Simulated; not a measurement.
## NaH (Fm-3m): refractive index against wavelength

The refractive index of NaH (Fm-3m) below the direct gap (4.56 eV on the mesh) is read from one computed spectrum, n = √(Re ε).

Cell: a, b, c = 3.451, 3.451, 3.451 Å (primitive vectors), 2 atoms.

Method: PBE, independent particles, k-mesh 10×10×10 with interpolation inside its cells, Gaussian parameter 0.1 eV.

Launch of the response step: `dft run input.yaml --threads 4 --pin off --max-ram 8192MiB --backend cpu --events-out ev --progress --plain --runs-dir out`. The run took 4 s, on 4 threads of Arm Neoverse N1, on a shared host.

```
wavelength (nm)  photon energy E (eV)       n
           1064                 1.165  1.8057
            850                 1.459  1.8210
            700                 1.771  1.8423
            633                 1.959  1.8579
            532                 2.331  1.8964
            450                 2.755  1.9564
            405                 3.061       ?
```

In the single-oscillator model n² − 1 = E₀E_d/(E₀² − E²), so 1/(n² − 1) = E₀/E_d − E²/(E₀E_d) is linear in E².

Working, on the rows shown:

| x = E² (eV²) | y = 1/(n² − 1) |
| --- | --- |
| 1.35784 | 0.44237 |
| 2.12762 | 0.431771 |
| 3.13716 | 0.417699 |
| 3.83641 | 0.407865 |
| 5.43137 | 0.385159 |
| 7.59115 | 0.353669 |

Means: x̄ = 3.9136, ȳ = 0.40642. Σ(x − x̄)(y − ȳ) = -0.3723, Σ(x − x̄)² = 26.16. Slope = -0.3723 / 26.16 = -0.01423; intercept = ȳ − slope · x̄ = 0.46212. Turned back into n, the line misses the rows shown by at most 0.00084.

Task: Predict the last column of the withheld row from the fit.

Result: At x = 9.3718 the line gives y = 0.32874, that is 2.0105. The run gave 2.0146, so the extrapolation is off by 0.0041, 2.0 % of the range in the table.

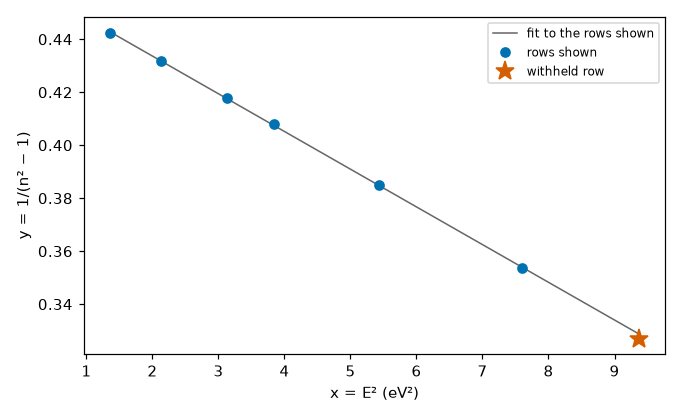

Refitted with all rows, the slope is -0.01439 and the intercept 0.46263. These give E₀ = √(intercept/−slope) = 5.67 eV and E_d = E₀/intercept = 12.3 eV; E₀ is 1.2 times the direct gap. The electronic limit at long wavelengths, without lattice vibrations, is n = √(1 + 1/intercept) = 1.778. Excitons are left out and so are local fields; PBE gaps are as a rule too small.

[Logs are printed without paths, hosts, clocks, repeated set-up lines and the standing remarks that a program may print on its own settings, such as how far it seeks lower states.]
